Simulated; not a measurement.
**RbTh3F13: field-gradient calculation (part 1 of 2)**

System: RbTh3F13 (34 atoms in the cell).
Method: DFT, PBE, plane waves, PAW, no spin polarisation.

The structure derives from an entry of the Crystallography Open Database. Figures and captions count atoms from 1; the log counts them from 0 in places.

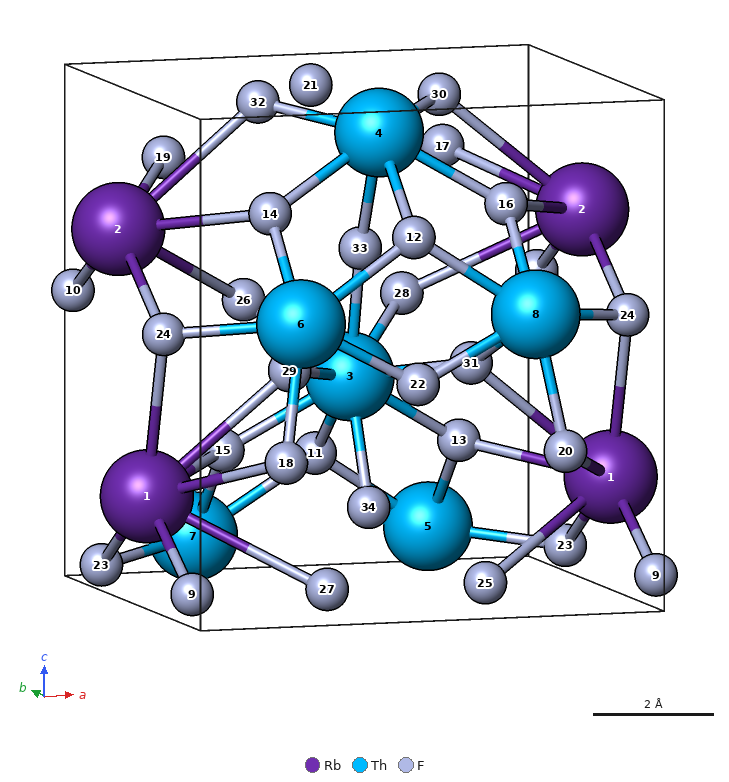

Fig. 1: The input geometry (ball-and-stick view of the cell of the calculation, seen slightly off an axis; atoms are numbered from 1 in the order of the input).

Input
```yaml
crystal:
  lattice:
    - [8.1805, 0.0, 0.0]
    - [0.0, 7.4378, 0.0]
    - [0.0, 0.0, 8.6594]
  atoms:
    - { symbol: Rb, position: [0.0, 0.395, 0.2205] }
    - { symbol: Rb, position: [0.0, 0.605, 0.7205] }
    - { symbol: Th, position: [0.5, 0.60789, 0.41293] }
    - { symbol: Th, position: [0.5, 0.39211, 0.91293] }
    - { symbol: Th, position: [0.75307, 0.89648, 0.079] }
    - { symbol: Th, position: [0.24693, 0.10352, 0.579] }
    - { symbol: Th, position: [0.24693, 0.89648, 0.079] }
    - { symbol: Th, position: [0.75307, 0.10352, 0.579] }
    - { symbol: F, position: [0.0, 0.0613, 0.0646] }
    - { symbol: F, position: [0.0, 0.9387, 0.5646] }
    - { symbol: F, position: [0.5, 0.8635, 0.2353] }
    - { symbol: F, position: [0.5, 0.1365, 0.7353] }
    - { symbol: F, position: [0.7544, 0.6739, 0.2711] }
    - { symbol: F, position: [0.2456, 0.3261, 0.7711] }
    - { symbol: F, position: [0.2456, 0.6739, 0.2711] }
    - { symbol: F, position: [0.7544, 0.3261, 0.7711] }
    - { symbol: F, position: [0.8009, 0.9523, 0.8155] }
    - { symbol: F, position: [0.1991, 0.0477, 0.3155] }
    - { symbol: F, position: [0.1991, 0.9523, 0.8155] }
    - { symbol: F, position: [0.8009, 0.0477, 0.3155] }
    - { symbol: F, position: [0.5, 0.895, 0.9515] }
    - { symbol: F, position: [0.5, 0.105, 0.4515] }
    - { symbol: F, position: [0.0, 0.7292, 0.0504] }
    - { symbol: F, position: [0.0, 0.2708, 0.5504] }
    - { symbol: F, position: [0.6706, 0.1926, 0.0477] }
    - { symbol: F, position: [0.3294, 0.8074, 0.5477] }
    - { symbol: F, position: [0.3294, 0.1926, 0.0477] }
    - { symbol: F, position: [0.6706, 0.8074, 0.5477] }
    - { symbol: F, position: [0.3045, 0.383, 0.456] }
    - { symbol: F, position: [0.6955, 0.617, 0.956] }
    - { symbol: F, position: [0.6955, 0.383, 0.456] }
    - { symbol: F, position: [0.3045, 0.617, 0.956] }
    - { symbol: F, position: [0.5, 0.531, 0.672] }
    - { symbol: F, position: [0.5, 0.469, 0.172] }
kpoints:
  mp_grid: { grid: [3, 3, 3] }
scf:
  occupations: { method: fermi_dirac, width: 0.02 }
  convergence: { dr2_threshold: 1.0e-05 }
hamiltonian:
  xc: pbe
  pseudopotentials: { kind: paw }
output:
  forces: true
  stress: true
  populations: true
  efg: { quadrupole_moments_barn: { Rb: 0.1335 }, contact_densities: true }
```

Machine: 1 thread of Arm Neoverse V1, 24 GiB of memory available, shared host.

Run as:
```bash
dft run input.yaml --threads 1 --pin off --max-ram 3072MiB --backend cpu --events-out ev --progress --plain --runs-dir out
```

Output
```
Warning: scf.convergence.dr2_threshold = 1e-5 eV is looser than this run's default, which is 1e-7 eV or tighter. The error in the forces grows as the threshold's square root, so leave the key out unless less accurate forces are enough
Warning: output.stress: scf.convergence.dr2_threshold = 1e-5 eV is looser than the 3.4e-9 eV advised for a printed stress (1e-10 eV for each atom of the cell: 34). What an SCF threshold leaves in a stress goes as its square root, and in the free energy as the threshold itself, and one threshold admits the most on a small cell: of the crystals measured, under no hybrid functional and no lock of the moments, on runs that ended without the residual-converged pass, on stresses that held no estimate of that error, the worst erred by over 100 MPa in a component at 1e-7 eV an atom and by under 5 at 1e-10. Set scf.convergence.dr2_threshold to 3.4e-9 eV or tighter. The threshold is an SCF's pass mark: one that does not reach it within its budget of iterations ends unconverged, or closes short of it on a stop that the run arms, and scf.convergence.dr2_threshold's page says what that costs each kind of run
Th: projections on atomic orbitals take those of the free atom [Xe 4f14 5d10] 5f0 6s2 6p6 6d2 7s2, of charge +0.00 (hamiltonian.pseudopotentials.projection_atoms); the dataset's partial waves leave at most 9.8e-5 of an orbital's norm unspanned inside its sphere
Rb, Th: output.efg is read without spin–orbit coupling, which moves field gradients at and beside such atoms by some per cent and up to a factor of two; PAW files take it under magnetization.noncollinear and magnetization.spin_orbit
Engine: dft, aarch64-unknown-linux-gnu
Pseudopotentials: kind: paw
Pseudopotential: Rb, paw, valence charge 9, recommended cutoff 420 eV (normal), Rb.paw
Pseudopotential: Th, paw, valence charge 12, recommended cutoff 420 eV (normal), Th.paw
Pseudopotential: F, paw, valence charge 7, recommended cutoff 420 eV (normal), F.paw
Functional definition: PBE
  parameter kappa = 0.804
  parameter beta = 0.06672455060314922
  exchange = pbe_x(kappa = kappa, mu = beta*pi^2/3)
  correlation = pbe_c(beta = beta)
Crystal: 34 atoms, lattice volume = 526.881 Å³
Basis set: ecut = 420 eV, 10311 PW (Γ), exchange–correlation on 120×100×120 points (8 copies of the dense FFT grid, shifted against one another)
Bands: 170, of which v1, the nominal top of the filled ones, is band 136 counted from 1 (135 counted from 0)
Symmetry: 4 space group operations
Space group: Pmc21 (ITA 26), of the structure as read, at distance tolerance 8.1e-5 Å
k-points: 8 of 27 (time reversal used)
Non-local potential: Rb, projectors of the file, l = 0: 3, l = 1: 2, l = 2: 2
Non-local potential: Th, projectors of the file, l = 0: 3, l = 1: 2, l = 2: 2, l = 3: 3
Non-local potential: F, projectors of the file, l = 0: 2, l = 1: 2, l = 2: 1
PAW form: soft (Blöchl's): semilocal exchange-correlation on the pseudo side does not see the compensation charge
PAW one-centre angular grid: Rb, 110 points (default); XC on 64 Gauss nodes
PAW one-centre angular grid: Th, 590 points (default); XC on 64 Gauss nodes
PAW one-centre angular grid: F, 110 points (default); XC on 64 Gauss nodes
Initial density: superposition of atomic densities (neutral atoms: chi_scale 0, normalization atom), corrected by the library's trained network
Initial wavefunctions: pseudopotential atomic-orbital guess
Functional: x = pbe(κ = 0.804, μ = 0.2195149727645171), c = pbe(β = 0.06672455060314922)
SCF iter   1: F=—  HF=-107018.026336 eV  |F-HF|=—  |Δ(HF+E_count)|=         —  Δρ=2.90e-3  dr2=1.78e-2  ethr=1.77e-3  ⟨swp⟩=5.0  Hψ=5222  notcnv=0
preconditioner: auto → Resta (q_TF=auto, 2.444 Å⁻¹)  ε∞=4.4  [insulator: Δε(μ)=6.509 eV  Ē_g=14.173 eV  σ=0.020 eV  W_gap=1.00  n_scr=132 (ndim 8)  ℏωp=26.1 eV  f_vac=0.126  D(μ)=0.00/eV (n_scr^D=0)  ε∞_Penn≈4.4]
SCF iter   2: F=—  HF=-107018.045963 eV  |F-HF|=—  |Δ(HF+E_count)|=   1.96e-2  Δρ=1.57e-3  dr2=4.86e-3  ethr=6.54e-6  ⟨swp⟩=3.0  Hψ=2919  notcnv=0  defer=87
SCF iter   3: F=—  HF=-107018.052485 eV  |F-HF|=—  |Δ(HF+E_count)|=   6.52e-3  Δρ=6.61e-4  dr2=1.73e-3  ethr=1.79e-6  ⟨swp⟩=2.4  Hψ=2457  notcnv=0  defer=87
SCF iter   4: F=—  HF=-107018.052722 eV  |F-HF|=—  |Δ(HF+E_count)|=   2.37e-4  Δρ=1.16e-4  dr2=1.11e-4  ethr=6.37e-7  ⟨swp⟩=2.0  Hψ=2080  notcnv=0  defer=87
SCF iter   5: F=—  HF=-107018.052730 eV  |F-HF|=—  |Δ(HF+E_count)|=   7.79e-6  Δρ=5.19e-5  dr2=1.43e-5  ethr=4.06e-8  ⟨swp⟩=2.0  Hψ=1909  notcnv=0  defer=87
SCF iter   6: F=-107018.052728 eV  HF=-107018.052730 eV  |F-HF|=2.21e-6  |Δ(HF+E_count)|=   5.56e-7  Δρ=3.20e-5  dr2=4.51e-6  ethr=3.68e-9  ⟨swp⟩=9.1  Hψ=5652  notcnv=0
SCF 1 converged in 6 iterations: F = -107018.052728 eV  dr2 = 4.51e-6
  greatest PAW one-centre occupation: 0.980 electrons in one spin orbital (limit 2), on the Th atom at site 3 (counted from 0), in its partial waves of l = 0
```

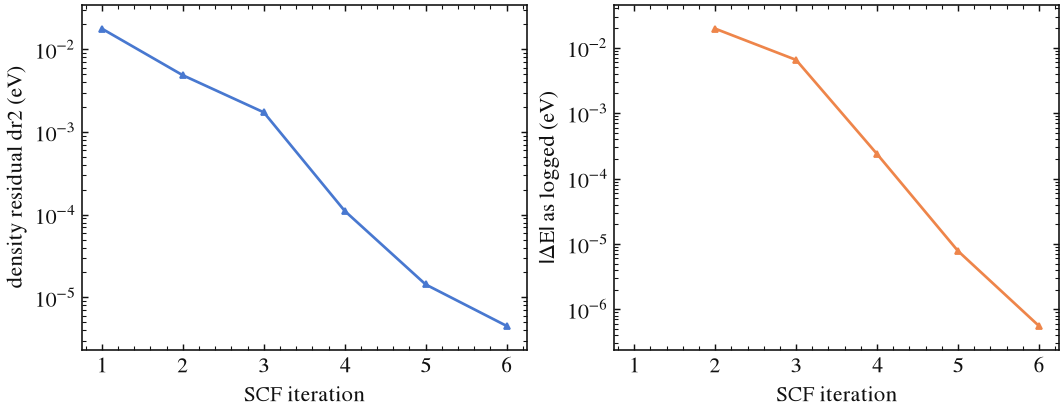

Fig. 2: Convergence of the self-consistent field: density residual dr2 and size of the energy change against the SCF iteration. The residual falls at every step.

```
SCF converged after 6 iterations
Free energy (F): -107018.052728 eV
Harris-Foulkes:  -107018.052730 eV  (|F-HF|=2.21e-6)
Internal energy: -107018.052728 eV  (E = F + TS)
E sigma→0 (E₀):  -107018.052728 eV
Fermi energy:    7.391181 eV
--- Per-component energies (eV) ---
  E_band       = -1220.503450
  E_kinetic    = 7128.300360
  E_local      = -20867.415087  (includes V_loc(G=0)·N_el)
  E_nonlocal   = 3190.740890
  E_hartree    = 7703.583795
  E_xc         = -4685.286532
  E_vxc        = -4016.477331  (∫ρ·V_xc dr)
  E_paw        = -82733.215341  (= ΣΔE_a)
  E_vpaw       = -2062.977659  (= ΣTr[D̂ρ^β])
  E_aug_tail   = 0.053658  (compensation charges beyond the density's cutoff)
  E_ewald      = -16754.814471
  E_smearing   = -0.000000  (= −TS)
  E_closure    = -0.000000  (closes the sum)
  Σ components = -107018.052728   (vs F -107018.052728, Δ=0.00e0)
--- Forces (eV/Å), atoms counted from 1 ---
  atom   1  Rb     0.00000000    -0.01012494     0.00678034
  atom   2  Rb     0.00000000     0.01012494     0.00678034
  atom   3  Th     0.00000000    -0.06036988    -0.22478743
  atom   4  Th     0.00000000     0.06036988    -0.22478743
  atom   5  Th    -0.31770482    -0.01678294    -0.04470511
  atom   6  Th     0.31770482     0.01678294    -0.04470511
  atom   7  Th     0.31770482    -0.01678294    -0.04470511
  atom   8  Th    -0.31770482     0.01678294    -0.04470511
  atom   9  F      0.00000000     0.24960066    -0.00011619
  atom  10  F      0.00000000    -0.24960066    -0.00011619
  atom  11  F      0.00000000     0.02612189    -0.03738686
  atom  12  F      0.00000000    -0.02612189    -0.03738686
  atom  13  F      0.10549253    -0.04809343     0.01109365
  atom  14  F     -0.10549253     0.04809343     0.01109365
  atom  15  F     -0.10549253    -0.04809343     0.01109365
  atom  16  F      0.10549253     0.04809343     0.01109365
  atom  17  F      0.12220127    -0.04610913     0.02808354
  atom  18  F     -0.12220127     0.04610913     0.02808354
  atom  19  F     -0.12220127    -0.04610913     0.02808354
  atom  20  F      0.12220127     0.04610913     0.02808354
  atom  21  F      0.00000000     0.08286111     0.15591277
  atom  22  F     -0.00000000    -0.08286111     0.15591277
  atom  23  F      0.00000000    -0.26185764    -0.08555881
  atom  24  F      0.00000000     0.26185764    -0.08555881
  atom  25  F      0.06915198     0.11262090     0.03955904
  atom  26  F     -0.06915198    -0.11262090     0.03955904
  atom  27  F     -0.06915198     0.11262090     0.03955904
  atom  28  F      0.06915198    -0.11262090     0.03955904
  atom  29  F     -0.11604179     0.15357427    -0.08097444
  atom  30  F      0.11604179    -0.15357427    -0.08097444
  atom  31  F      0.11604179     0.15357427    -0.08097444
  atom  32  F     -0.11604179    -0.15357427    -0.08097444
  atom  33  F      0.00000000    -0.00236241     0.27902962
  atom  34  F      0.00000000     0.00236241     0.27902962
  max |Σ_I F_I| component: 2.65e-5 eV/Å
--- Stress (GPa, compression-positive) ---
        2.636613       0.000000      -0.000000
        0.000000       3.407325       0.000000
       -0.000000       0.000000       2.632310
  P = ⅓ Tr σ = 2.8921 GPa (28.921 kbar)
--- PAW observables at the nuclei: V_zz in 10²¹ V/m², potentials from the cell's mean, atoms counted from 1 ---
  atom   1  Rb V_zz =    -3.878316   η = 0.5891   by run symmetry: allowed   C_q = -12.5193 MHz
            electrostatic potential = -5308.890392 V   contact ρ = 361967.792186 e/Å³
  atom   2  Rb V_zz =    -3.878316   η = 0.5891   by run symmetry: allowed   C_q = -12.5193 MHz
            electrostatic potential = -5308.890392 V   contact ρ = 361967.792186 e/Å³
  atom   3  Th V_zz =   -17.432973   η = 0.2832   by run symmetry: allowed
            electrostatic potential = -20411.425661 V   contact ρ = 31074669.785872 e/Å³
  atom   4  Th V_zz =   -17.432973   η = 0.2832   by run symmetry: allowed
            electrostatic potential = -20411.425661 V   contact ρ = 31074669.785872 e/Å³
  atom   5  Th V_zz =   +13.128653   η = 0.7238   by run symmetry: allowed
            electrostatic potential = -20411.514250 V   contact ρ = 31074671.808142 e/Å³
  atom   6  Th V_zz =   +13.128653   η = 0.7238   by run symmetry: allowed
            electrostatic potential = -20411.514250 V   contact ρ = 31074671.808142 e/Å³
  atom   7  Th V_zz =   +13.128653   η = 0.7238   by run symmetry: allowed
            electrostatic potential = -20411.514250 V   contact ρ = 31074671.808142 e/Å³
  atom   8  Th V_zz =   +13.128653   η = 0.7238   by run symmetry: allowed
            electrostatic potential = -20411.514250 V   contact ρ = 31074671.808142 e/Å³
  atom   9  F  V_zz =    +3.814243   η = 0.7972   by run symmetry: allowed
            electrostatic potential = -740.171223 V   contact ρ = 3127.510131 e/Å³
  atom  10  F  V_zz =    +3.814243   η = 0.7972   by run symmetry: allowed
            electrostatic potential = -740.171223 V   contact ρ = 3127.510131 e/Å³
  atom  11  F  V_zz =    -3.463028   η = 0.2074   by run symmetry: allowed
            electrostatic potential = -739.778943 V   contact ρ = 3127.403958 e/Å³
  atom  12  F  V_zz =    -3.463028   η = 0.2074   by run symmetry: allowed
            electrostatic potential = -739.778943 V   contact ρ = 3127.403958 e/Å³
  atom  13  F  V_zz =    +4.129426   η = 0.8331   by run symmetry: allowed
            electrostatic potential = -740.412607 V   contact ρ = 3127.496280 e/Å³
  atom  14  F  V_zz =    +4.129426   η = 0.8331   by run symmetry: allowed
            electrostatic potential = -740.412607 V   contact ρ = 3127.496280 e/Å³
  atom  15  F  V_zz =    +4.129426   η = 0.8331   by run symmetry: allowed
            electrostatic potential = -740.412607 V   contact ρ = 3127.496280 e/Å³
  atom  16  F  V_zz =    +4.129426   η = 0.8331   by run symmetry: allowed
            electrostatic potential = -740.412607 V   contact ρ = 3127.496280 e/Å³
  atom  17  F  V_zz =    +5.584554   η = 0.2491   by run symmetry: allowed
            electrostatic potential = -740.195911 V   contact ρ = 3127.417391 e/Å³
  atom  18  F  V_zz =    +5.584554   η = 0.2491   by run symmetry: allowed
            electrostatic potential = -740.195911 V   contact ρ = 3127.417391 e/Å³
  atom  19  F  V_zz =    +5.584554   η = 0.2491   by run symmetry: allowed
            electrostatic potential = -740.195911 V   contact ρ = 3127.417391 e/Å³
  atom  20  F  V_zz =    +5.584554   η = 0.2491   by run symmetry: allowed
            electrostatic potential = -740.195911 V   contact ρ = 3127.417391 e/Å³
  atom  21  F  V_zz =    +5.083262   η = 0.3620   by run symmetry: allowed
            electrostatic potential = -740.507496 V   contact ρ = 3127.735904 e/Å³
  atom  22  F  V_zz =    +5.083262   η = 0.3620   by run symmetry: allowed
            electrostatic potential = -740.507496 V   contact ρ = 3127.735904 e/Å³
  atom  23  F  V_zz =    +2.746507   η = 0.4815   by run symmetry: allowed
            electrostatic potential = -739.885594 V   contact ρ = 3127.453256 e/Å³
  atom  24  F  V_zz =    +2.746507   η = 0.4815   by run symmetry: allowed
            electrostatic potential = -739.885594 V   contact ρ = 3127.453256 e/Å³
  atom  25  F  V_zz =    +5.065392   η = 0.4370   by run symmetry: allowed
            electrostatic potential = -740.113333 V   contact ρ = 3127.540516 e/Å³
  atom  26  F  V_zz =    +5.065392   η = 0.4370   by run symmetry: allowed
            electrostatic potential = -740.113333 V   contact ρ = 3127.540516 e/Å³
  atom  27  F  V_zz =    +5.065392   η = 0.4370   by run symmetry: allowed
            electrostatic potential = -740.113333 V   contact ρ = 3127.540516 e/Å³
  atom  28  F  V_zz =    +5.065392   η = 0.4370   by run symmetry: allowed
            electrostatic potential = -740.113333 V   contact ρ = 3127.540516 e/Å³
  atom  29  F  V_zz =    +5.221128   η = 0.2676   by run symmetry: allowed
            electrostatic potential = -740.175882 V   contact ρ = 3127.464273 e/Å³
  atom  30  F  V_zz =    +5.221128   η = 0.2676   by run symmetry: allowed
```
